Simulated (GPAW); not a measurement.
# Core-hole calculation of the Li K edge in Li2O (Fm-3m), part 2 of 3

How does the Li K edge of Li2O (Fm-3m) move when the bonds are compressed or stretched?

GPAW 26.7.0; X-ray absorption from dipole matrix elements to empty bands, plane-wave PAW PBE.

So far. Step 2 (The field without a hole): The mesh shows a gap of 5.07 eV, so the hole is first treated in a charged cell, without the excited electron.

### Step 4. Spectrum with FCH, Li atom 2

The holes are 5.6 Å apart. In GPAW the data set carries the hole's charge, so charge=0 means a charged cell and charge=-1 a neutral one. The excited electron is left out and a uniform background balances the charge. After the field has converged, empty bands are computed with the density fixed and the dipole matrix elements are summed.

The absorber has 4 O at 2.00 Å (tetrahedral, site symmetry -43m).

File xas.py:

```python
import numpy as np
from ase import Atoms
from ase.parallel import parprint, paropen
from gpaw import GPAW, PW, FermiDirac, Mixer, MixerDif, setup_paths
from gpaw.test import gen
setup_paths.insert(0, '.')
gen('Li', name='fch1s', xcname='PBE', corehole=(1, 0, 1), write_xml=True)
from gpaw.mpi import world
world.barrier()

atoms = Atoms('O6Li12',
    cell=[[-2.305, -2.305, -4.61],
     [-2.305, -2.305, 4.61],
     [-2.305, 4.61, 2.305]],
    scaled_positions=[[0, 0, 0],
     [0.66666667, 0, 0.33333333],
     [0.5, 0.5, 0],
     [0.33333333, 0, 0.66666667],
     [0.16666667, 0.5, 0.33333333],
     [0.83333333, 0.5, 0.66666667],
     [0.875, 0.625, 0],
     [0.54166667, 0.625, 0.33333333],
     [0.375, 0.125, 0],
     [0.20833333, 0.625, 0.66666667],
     [0.04166667, 0.125, 0.33333333],
     [0.70833333, 0.125, 0.66666667],
     [0.625, 0.875, 0],
     [0.29166667, 0.875, 0.33333333],
     [0.125, 0.375, 0],
     [0.95833333, 0.875, 0.66666667],
     [0.79166667, 0.375, 0.33333333],
     [0.45833333, 0.375, 0.66666667]],
    pbc=True)
atoms.calc = calc = GPAW(legacy_gpaw=True, mode=PW(500), xc='PBE', setups={6: 'fch1s'},
    kpts={'size': (3, 3, 3), 'gamma': True}, occupations=FermiDirac(0.02),
    charge=0, mixer=Mixer(0.1, 5, 50), maxiter=150,
    convergence={'density': 0.0001}, txt='scf.txt')
energy = atoms.get_potential_energy() + calc.get_reference_energy()
ef = calc.get_fermi_level()
out = dict(energy=energy, fermi=ef, forces=atoms.get_forces().tolist())
parprint(f'all-electron energy {energy:.4f} eV, Fermi level {ef:.4f} eV')
ev = np.array([[calc.get_eigenvalues(k, s) for k in range(len(calc.get_ibz_k_points()))] for s in range(calc.get_number_of_spins())])
out['homo'], out['lumo'], out['counts'] = ev[ev < ef].max(), ev[ev > ef].min(), sorted(set((ev < ef).sum((0, 2)).tolist()))
out['filled'] = (ev[:, 0] < ef).sum(1).tolist()

from ase.units import Ha
from gpaw.xas import dipole_matrix_elements
nb = int(calc.get_number_of_electrons() / 2) + 90
top, nb = nb, nb + 8 + nb // 12
nscf = calc.fixed_density(kpts={'size': (4, 4, 4), 'gamma': True}, nbands=nb,
    convergence={'bands': top, 'eigenstates': 1e-5}, maxiter=60, txt='nscf.txt')
cell = atoms.cell.array
ops = [cell.T @ U.T @ np.linalg.inv(cell.T) for U in nscf.wfs.kd.symmetry.op_scc]
filled = [24]  # bands filled in the ground state, by spin
E = np.arange(-6, 34, 0.1)
fwhm = np.interp(E, [4, 25], [0.9, 3.5])
Y, X, zero, highest = 0, 0, 1e9, 1e9
for spin in range(nscf.get_number_of_spins()):
    wfs = nscf.wfs
    A = dipole_matrix_elements(wfs.setups[6])
    eps = np.zeros((wfs.kd.nibzkpts, nb))
    d = np.zeros((3, A.shape[1], wfs.kd.nibzkpts, nb), complex)
    for kpt in wfs.kpt_u:
        if kpt.s == spin and 6 in kpt.P_ani:
            eps[kpt.k] = kpt.eps_n * Ha
            d[:, :, kpt.k] = (kpt.weight * wfs.nspins / 2) ** 0.5 * np.inner(A, kpt.P_ani[6])
    world.sum(eps)
    world.sum(d)
    T = np.einsum('amkn,bmkn->abkn', d, d.conj()).real
    T = sum(np.einsum('ai,ijkn,bj->abkn', R, T, R) for R in ops) / len(ops)
    empty = np.ones_like(eps, bool) & (np.arange(nb) >= filled[spin])
    zero, highest = min(zero, eps[empty].min()), min(highest, eps[:, top - 1].min())
    lines = [(eps, T, empty)] if spin == 0 else lines + [(eps, T, empty)]
for eps, T, empty in lines:
    f = np.einsum('aakn->akn', T).reshape(3, -1)
    x = eps.ravel() - zero
    w = np.interp(x, E, fwhm) / 2.35482
    g = np.exp(-0.5 * ((E[:, None] - x) / w) ** 2) / (w * (2 * np.pi) ** 0.5)
    Y = Y + (f * empty.ravel()) @ g.T
    X = X + (f * ~empty.ravel()) @ g.T
out.update(E=E.round(2).tolist(), xas=Y.tolist(), xes=X.tolist(), zero=zero, valid=highest - zero, nk=len(eps), nb=nb)
for i in range(0, len(E), 10):
    parprint(f'{E[i]:7.2f}', *(f'{v:10.3e}' for v in Y[:, i]))
import json
with paropen('out.json', 'w') as f:
    json.dump(out, f)
```

Command:

```sh
$ OMP_NUM_THREADS=1 mpirun -n 2 gpaw python xas.py
```

Numbers of over 12 decimals in the logs are rounded to 6 here.

Log:

```text
Input parameters:
  convergence: {density: 0.0001}
  kpts: {gamma: True,
         size: (3, 3, 3)}
  maxiter: 150
  mixer: {backend: pulay,
          beta: 0.1,
          method: separate,
          nmaxold: 5,
          weight: 50}
  mode: {ecut: 500.0,
         name: pw}
  occupations: {fixmagmom: False,
                name: fermi-dirac,
                width: 0.02}
  setups: {6: fch1s}
  xc: PBE

Initialize ...

[... PAW data sets ...]

Reference energy: -14610.160813  # eV

Spin-paired calculation

[... convergence settings ...]
Symmetries present (total): 2
  [... symmetry matrices ...]

27 k-points: 3 x 3 x 3 Monkhorst-Pack grid
10 k-points in the irreducible part of the Brillouin zone
       k-points in crystal coordinates                weights
   0:     0.00000000    0.00000000    0.00000000          1/27
   1:     0.00000000    0.00000000    0.33333333          2/27
   2:     0.00000000    0.33333333    0.00000000          2/27
   3:     0.00000000    0.33333333    0.33333333          4/27
   4:     0.33333333   -0.33333333    0.00000000          4/27
   5:     0.33333333   -0.33333333    0.33333333          2/27
   6:     0.33333333    0.00000000    0.00000000          4/27
   7:     0.33333333    0.00000000    0.33333333          2/27
   8:     0.33333333    0.33333333    0.00000000          4/27
   9:     0.33333333    0.33333333    0.33333333          2/27

Wave functions: Plane wave expansion
  Cutoff energy: 500.000 eV
  Number of coefficients (min, max): 3721, 3749
  Pulay-stress correction: 0.000000 eV/Ang^3 (de/decut=0.000000)
  Using FFTW library
  Wavefunction extrapolation:
    Improved wavefunction reuse through dual PAW basis

Occupation numbers: Fermi-Dirac:
  width: 0.0200  # eV

Eigensolver
   Davidson(niter=2)

Densities:
  Coarse grid: 30*30*30 grid
  Fine grid: 60*60*60 grid
  Total Charge: 1.000000

Density mixing:
  Method: separate
  Backend: pulay
  Linear mixing parameter: 0.1
  old densities: 5
  Width of damping distribution: 1.1
  Damping of long wavelength oscillations: 50

[... Hamiltonian set-up ...]
Number of atoms: 18
Number of atomic orbitals: 72
Number of bands in calculation: 33
Number of valence electrons: 48
Bands to converge: occupied

... initialized

Initializing position-dependent things.

Density initialized from atomic densities
Creating initial wave functions:
  33 bands from LCAO basis set

                Li

              Li
                LiO  Li
                   O
         Li O Li    Li O
             Li Li
              LiO   Li
                  O
             Li

Atomic positions and initial magnetic moments

Positions:
   0 O      0.000000    0.000000    0.000000    ( 0.0000,  0.0000,  0.0000)
   1 O     -2.305000   -0.000000   -2.305000    ( 0.0000,  0.0000,  0.0000)
   2 O     -2.305000   -2.305000    0.000000    ( 0.0000,  0.0000,  0.0000)
   3 O     -2.305000    2.305000    0.000000    ( 0.0000,  0.0000,  0.0000)
   4 O     -2.305000   -0.000000    2.305000    ( 0.0000,  0.0000,  0.0000)
   5 O     -4.610000    0.000000    0.000000    ( 0.0000,  0.0000,  0.0000)
   6 Li    -3.457500   -3.457500   -1.152500    ( 0.0000,  0.0000,  0.0000)
[...]
15 Li    -5.762500   -1.152500    1.152500    ( 0.0000,  0.0000,  0.0000)
  16 Li    -3.457500   -1.152500   -1.152500    ( 0.0000,  0.0000,  0.0000)
  17 Li    -3.457500    1.152500    1.152500    ( 0.0000,  0.0000,  0.0000)

Unit cell:
           periodic     x           y           z      points  spacing
  1. axis:    yes   -2.305000   -2.305000   -4.610000    30     0.1558
  2. axis:    yes   -2.305000   -2.305000    4.610000    30     0.1774
  3. axis:    yes   -2.305000    4.610000    2.305000    30     0.1630

  Lengths:   5.646074   5.646074   5.646074
  Angles:   80.405932 120.000000 109.471221

Effective grid spacing dv^(1/3) = 0.1759

iter:   1  -101.497731
iter:   2  -100.215049   -1.44  -0.85
iter:   3   -98.831099   -1.33  -0.93
iter:   4   -98.807854   -1.48  -1.12
iter:   5   -98.790977   -2.26  -1.60
iter:   6   -98.772988   -2.77  -2.02
iter:   7   -98.763162   -3.28  -2.29
iter:   8   -98.763752c  -4.24  -2.67
iter:   9   -98.763437c  -4.78  -3.06
iter:  10   -98.763407c  -5.64  -3.21
iter:  11   -98.763466c  -5.73  -3.30
iter:  12   -98.763440c  -6.19  -3.54
iter:  13   -98.763439c  -6.96  -3.72
iter:  14   -98.763441c  -6.74  -3.79
iter:  15   -98.763441c  -7.44c -4.13c

Converged after 15 iterations.

Dipole moment: (-0.530766, -0.530766, -0.920907) |e|*Ang

Energy contributions relative to reference atoms: (reference = -14610.160813)

Kinetic:        +69.995260
Potential:      -76.408900
External:        +0.000000
XC:             -92.598775
Entropy (-ST):   -0.000000
Local:           +0.248974
SIC:             +0.000000
--------------------------
Free energy:    -98.763441
Extrapolated:   -98.763441

Showing only first 2 kpts
 Kpt  Band  Eigenvalues  Occupancy
  0    22      1.81709    2.00000
  0    23      1.81863    2.00000
  0    24      6.40315    0.00000
  0    25      8.14054    0.00000

  1    22      1.43603    2.00000
  1    23      1.70412    2.00000
  1    24      6.57493    0.00000
[...]
Fermi level: 2.91906

Gap: 4.585 eV
Transition (v -> c):
  (s=0, k=0, n=23, [0.00, 0.00, 0.00]) -> (s=0, k=0, n=24, [0.00, 0.00, 0.00])
No difference between direct/indirect transitions

Forces in eV/Ang:
  0 O     1.27241    1.27241   -1.28450
  1 O    -0.02377   -0.00448    0.02214
  2 O    -1.25140   -1.25140   -1.28131
  3 O    -0.00448   -0.02377    0.02214
  4 O     1.39082   -1.34808    1.24656
  5 O    -1.34808    1.39082    1.24656
  6 Li   -0.07203   -0.07203    0.08225
[...]
15 Li   -0.03454   -0.67185    0.03193
 16 Li    0.17128    0.53321   -0.17122
 17 Li    0.53321    0.17128   -0.17122
Scalar-relativistic atomic PBE calculation for Li (Lithium, Z=3)
Core hole in 1s state (1s occupation: 1.0)
300 radial gridpoints.
|------------------------------------------------|
|------------------------------------------------|
[... the atom generator's iteration count ...]

Energy contributions:
-------------------------
Kinetic:       +4.912696
XC:            -0.957647
Potential:     -8.893459
-------------------------
Total:         -4.938410

state      eigenvalue         ekin         rmax
-----------------------------------------------
1s^1.0 :    -3.159779     4.281063        0.337
2s^1.0 :    -0.455748     0.631633        2.136
2p^0.0 :    -0.371637     0.561325        1.929
-----------------------------------------------
(units: Bohr and Hartree)

Generating PAW setup
Kinetic energy of the core from tauc = 4.281643
Cutoffs:
rc(s)=2.000
rc(p)=2.000
rc(d)=2.000
rc(vbar)=1.800
rc(comp)=2.000
rc(nct)=2.000

Kinetic energy of the core states: 4.281063
Charge: 1.0
Core electrons: 1.0
Valence electrons: 1.0
Pseudo-core charge: 0.037699
Shape function alpha=2.500
Pseudo-electron charge 1.065086
state    eigenvalue         norm
--------------------------------
2s(1) :    -0.455748     1.027388
*s    :     0.544252
2p(0) :    -0.371637     0.945749
*p    :     0.628363
*d    :     0.000000
--------------------------------

Diagonalizing with gridspacing h=0.050

state   all-electron     PAW
-------------------------------
2s:      -0.455748    -0.455768
2p:      -0.371637    -0.371747
*d:                   -0.094387
*f:                   -0.020949
-------------------------------
all-electron energy -14708.9243 eV, Fermi level 2.9191 eV
[...]
31.00  7.498e-04  7.498e-04  7.594e-04
  32.00  7.720e-04  7.720e-04  7.742e-04
  33.00  7.771e-04  7.771e-04  7.728e-04
```

Wall time 2 min (2 MPI ranks of Arm Neoverse V2, shared host); peak memory 0.43 GiB; 3.9 min of CPU time.

The Li K spectrum, Li atom 2, full core hole (charged cell) (energy from the lowest empty level; intensity scaled to a mean of 1 over the first 20 eV):

```tsv
E (eV)	intensity
-2.0	0.00
-0.5	0.02
1.0	1.20
2.5	1.17
4.0	0.61
5.5	3.26
7.0	1.11
8.5	0.43
10.0	0.31
11.5	0.64
13.0	0.83
14.5	0.64
16.0	0.83
17.5	1.03
19.0	0.79
20.5	0.53
22.0	0.34
23.5	0.27
25.0	0.27
26.5	0.26
28.0	0.22
29.5	0.22
```

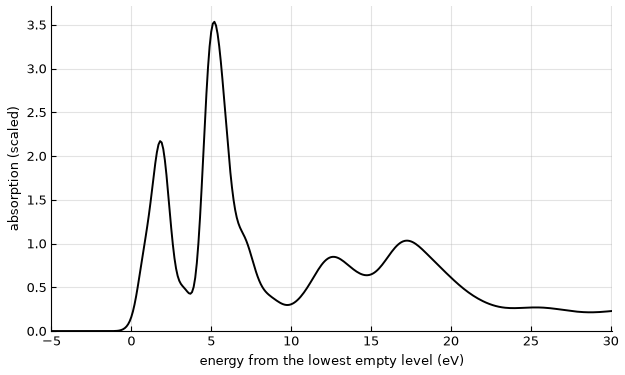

The Li K edge, Li atom 2, full core hole (charged cell): main maxima at 1.8, 5.2 and 17.2 eV.

Main maxima below 24 eV (height): 1.8 eV (2.17), 5.2 eV (3.53), 12.6 eV (0.85) and 17.2 eV (1.03). A K edge sees empty p states on the absorber.

The hole costs E(hole) − E(ground) = 53.69 eV, and the lowest empty level of the hole cell on the spectrum's mesh lies at 6.21 eV, which puts the zero at 59.90 eV. One term is added: -3.34 eV, since the hole is spin-paired here and a spin-polarised one costs that much less in the free atom (computed apart). The photon energy is then 56.56 eV. The tabulated edge of the element is 54.7 eV. The functional and the charged cell's background leave an error of a few eV in such absolute values.

### Step 5. Reference energy of the supercell

The cell changes for the next run, so it gets a reference energy of its own.

The cell differs from the one that the last finished run ended in (a 5.646 → 5.589 Å, b 5.646 → 5.589 Å, c 5.646 → 5.589 Å).

File scf.py:

```python
import numpy as np
from ase import Atoms
from ase.parallel import parprint, paropen
from gpaw import GPAW, PW, FermiDirac, Mixer, MixerDif, setup_paths
from gpaw.test import gen
setup_paths.insert(0, '.')
gen('Li', name='nch1s', xcname='PBE', corehole=(1, 0, 0), write_xml=True)
from gpaw.mpi import world
world.barrier()

atoms = Atoms('O6Li12',
    cell=[[-2.28171558, -2.28171558, -4.56343116],
     [-2.28171558, -2.28171558, 4.56343116],
     [-2.28171558, 4.56343116, 2.28171558]],
    scaled_positions=[[0, 0, 0],
     [0.66666667, 0, 0.33333333],
     [0.5, 0.5, 0],
     [0.33333333, 0, 0.66666667],
     [0.16666667, 0.5, 0.33333333],
     [0.83333333, 0.5, 0.66666667],
     [0.875, 0.625, 0],
     [0.54166667, 0.625, 0.33333333],
     [0.375, 0.125, 0],
     [0.20833333, 0.625, 0.66666667],
     [0.04166667, 0.125, 0.33333333],
     [0.70833333, 0.125, 0.66666667],
     [0.625, 0.875, 0],
     [0.29166667, 0.875, 0.33333333],
     [0.125, 0.375, 0],
     [0.95833333, 0.875, 0.66666667],
     [0.79166667, 0.375, 0.33333333],
     [0.45833333, 0.375, 0.66666667]],
    pbc=True)
atoms.calc = calc = GPAW(legacy_gpaw=True, mode=PW(500), xc='PBE', setups={6: 'nch1s'},
    kpts={'size': (3, 3, 3), 'gamma': True}, occupations=FermiDirac(0.02),
    charge=0, mixer=Mixer(0.1, 5, 50), maxiter=150,
    convergence={'density': 0.0001}, txt='scf.txt')
energy = atoms.get_potential_energy() + calc.get_reference_energy()
ef = calc.get_fermi_level()
out = dict(energy=energy, fermi=ef, forces=atoms.get_forces().tolist())
parprint(f'all-electron energy {energy:.4f} eV, Fermi level {ef:.4f} eV')
ev = np.array([[calc.get_eigenvalues(k, s) for k in range(len(calc.get_ibz_k_points()))] for s in range(calc.get_number_of_spins())])
out['homo'], out['lumo'], out['counts'] = ev[ev < ef].max(), ev[ev > ef].min(), sorted(set((ev < ef).sum((0, 2)).tolist()))
out['filled'] = (ev[:, 0] < ef).sum(1).tolist()
import json
with paropen('out.json', 'w') as f:
    json.dump(out, f)
```

Command:

```sh
$ OMP_NUM_THREADS=1 mpirun -n 2 gpaw python scf.py
```

Log:

```text
Input parameters:
  convergence: {density: 0.0001}
  kpts: {gamma: True,
         size: (3, 3, 3)}
  maxiter: 150
  mixer: {backend: pulay,
          beta: 0.1,
          method: separate,
          nmaxold: 5,
          weight: 50}
  mode: {ecut: 500.0,
         name: pw}
  occupations: {fixmagmom: False,
                name: fermi-dirac,
                width: 0.02}
  setups: {6: nch1s}
  xc: PBE

Initialize ...

[...]
--------------------------------
2s(1) :    -0.105634     0.996748
*s    :     0.894366
2p(0) :    -0.040062     0.995801
*p    :     0.959938
*d    :     0.000000
--------------------------------

Diagonalizing with gridspacing h=0.050

state   all-electron     PAW
-------------------------------
2s:      -0.105634    -0.105613
2p:      -0.040062    -0.039956
*d:                    0.026585
*f:                    0.060870
-------------------------------
all-electron energy -14762.4853 eV, Fermi level 2.8748 eV
[key lines of the parts left out:]
Converged after 14 iterations.
Dipole moment: (0.001569, 0.001569, 0.001157) |e|*Ang
Free energy:    -83.917659
Fermi level: 2.87476
```

It took 17 s on 2 MPI ranks; peak memory 0.27 GiB; 33 s of CPU time.

Reference energy: -14762.485 eV with the cores included.

### Step 6. Spectrum with FCH, Li atom 2

Shorter bonds are expected to push antibonding states and scattering resonances up, and longer ones down; the cell is scaled to test that.

Changed against the first core-hole run: volume scale from 1 to 0.97.

xas.py, as its differences from that of step 4:

```diff
@@ -11,5 +11,5 @@
 atoms = Atoms('O6Li12',
-    cell=[[-2.305, -2.305, -4.61],
-     [-2.305, -2.305, 4.61],
-     [-2.305, 4.61, 2.305]],
+    cell=[[-2.28171558, -2.28171558, -4.56343116],
+     [-2.28171558, -2.28171558, 4.56343116],
+     [-2.28171558, 4.56343116, 2.28171558]],
     scaled_positions=[[0, 0, 0],
@@ -47,3 +47,3 @@
 from gpaw.xas import dipole_matrix_elements
-nb = int(calc.get_number_of_electrons() / 2) + 90
+nb = int(calc.get_number_of_electrons() / 2) + 88
 top, nb = nb, nb + 8 + nb // 12
```

Command:

```sh
$ OMP_NUM_THREADS=1 mpirun -n 2 gpaw python xas.py
```

Log:

```text
Input parameters:
  convergence: {density: 0.0001}
  kpts: {gamma: True,
         size: (3, 3, 3)}
  maxiter: 150
  mixer: {backend: pulay,
          beta: 0.1,
          method: separate,
          nmaxold: 5,
          weight: 50}
  mode: {ecut: 500.0,
         name: pw}
  occupations: {fixmagmom: False,
                name: fermi-dirac,
                width: 0.02}
  setups: {6: fch1s}
  xc: PBE

Initialize ...

[...]
*p    :     0.628363
*d    :     0.000000
--------------------------------

Diagonalizing with gridspacing h=0.050

state   all-electron     PAW
-------------------------------
2s:      -0.455748    -0.455768
2p:      -0.371637    -0.371747
*d:                   -0.094387
*f:                   -0.020949
-------------------------------
all-electron energy -14709.0754 eV, Fermi level 3.1752 eV
[...]
32.00  7.342e-04  7.342e-04  7.404e-04
  33.00  7.448e-04  7.448e-04  7.451e-04
[key lines of the parts left out:]
Converged after 16 iterations.
Dipole moment: (-0.528147, -0.528147, -0.912399) |e|*Ang
Free energy:    -98.914603
Fermi level: 3.17516
```

Wall time 1.9 min (2 MPI ranks); peak memory 0.42 GiB; 3.8 min of CPU time.

```tsv
E (eV)	first run	this run
-2.0	0.00	0.00
-1.0	0.00	0.00
0.0	0.16	0.14
1.0	1.20	1.08
2.0	2.08	2.09
3.0	0.58	0.63
4.0	0.61	0.45
5.0	3.42	3.20
6.0	2.22	2.66
7.0	1.11	1.14
8.0	0.58	0.66
9.0	0.36	0.40
10.0	0.31	0.31
11.0	0.49	0.42
12.0	0.78	0.70
13.0	0.83	0.84
14.0	0.69	0.73
15.0	0.65	0.63
16.0	0.83	0.74
17.0	1.02	0.97
18.0	0.97	1.02
19.0	0.79	0.86
20.0	0.61	0.69
21.0	0.46	0.52
22.0	0.34	0.39
23.0	0.28	0.30
24.0	0.26	0.26
25.0	0.27	0.26
26.0	0.27	0.27
27.0	0.24	0.26
28.0	0.22	0.23
29.0	0.22	0.21
30.0	0.23	0.21
```

Against the first run the r.m.s. difference is 12 %. A shift of +0.2 eV leaves 6 %. The highest intensity below 16 eV goes from 5.2 eV (3.53) to 5.4 eV (3.66).

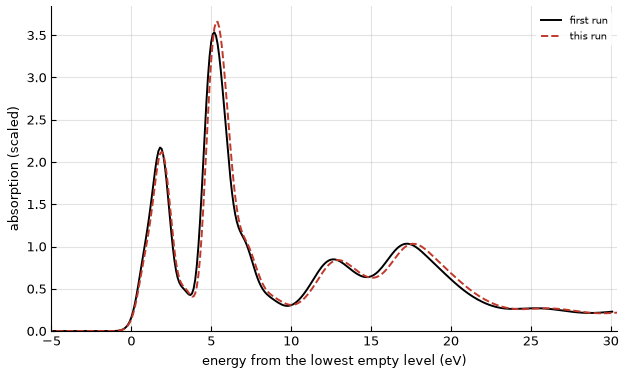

The effect of the change (volume scale from 1 to 0.97).

The photon energy of the zero moves by -0.05 eV.

### Step 7. Supercell without a hole, the energy reference

The cell changes for the next run, so it gets a reference energy of its own.

The cell differs from the one that the last finished run ended in (a 5.589 → 5.757 Å, b 5.589 → 5.757 Å, c 5.589 → 5.757 Å).

scf.py, as its differences from that of step 5:

```diff
@@ -11,5 +11,5 @@
 atoms = Atoms('O6Li12',
-    cell=[[-2.28171558, -2.28171558, -4.56343116],
-     [-2.28171558, -2.28171558, 4.56343116],
-     [-2.28171558, 4.56343116, 2.28171558]],
+    cell=[[-2.35020756, -2.35020756, -4.70041511],
+     [-2.35020756, -2.35020756, 4.70041511],
+     [-2.35020756, 4.70041511, 2.35020756]],
     scaled_positions=[[0, 0, 0],
```

Command:

```sh
$ OMP_NUM_THREADS=1 mpirun -n 2 gpaw python scf.py
```

Log:

```text
Input parameters:
  convergence: {density: 0.0001}
  kpts: {gamma: True,
         size: (3, 3, 3)}
  maxiter: 150
  mixer: {backend: pulay,
          beta: 0.1,
          method: separate,
          nmaxold: 5,
          weight: 50}
  mode: {ecut: 500.0,
         name: pw}
  occupations: {fixmagmom: False,
                name: fermi-dirac,
                width: 0.02}
  setups: {6: nch1s}
  xc: PBE

Initialize ...

[...]
--------------------------------
2s(1) :    -0.105634     0.996748
*s    :     0.894366
2p(0) :    -0.040062     0.995801
*p    :     0.959938
*d    :     0.000000
--------------------------------

Diagonalizing with gridspacing h=0.050

state   all-electron     PAW
-------------------------------
2s:      -0.105634    -0.105613
2p:      -0.040062    -0.039956
*d:                    0.026585
*f:                    0.060870
-------------------------------
all-electron energy -14762.6942 eV, Fermi level 2.1411 eV
[key lines of the parts left out:]
Converged after 16 iterations.
Dipole moment: (0.001451, 0.001451, 0.001156) |e|*Ang
Free energy:    -84.126570
Fermi level: 2.14113
```

Wall time 24 s (2 MPI ranks); peak memory 0.29 GiB.

Reference energy: -14762.694 eV with the cores included.

[end of part 2 of 3]

[Banner, clock and machine lines of the logs are left out without a mark of their own.]

[Logs are printed without paths, hosts, clocks, repeated set-up lines and the standing remarks that a program may print on its own settings, such as how far it seeks lower states.]

[Hosts, paths, dates, database ids (printed as entryN), source tags and the programs' standing remarks are cut or masked in the printed files.]

[Lists of maxima count a maximum above −3 eV only where it reaches 4 % of the highest in the window and stands out from its surroundings by 2 % of it (1.5 % where it reaches 55 %); shoulders and weaker maxima are passed over, and of the rest the first, up to two pre-edge ones and the few strongest are named.]
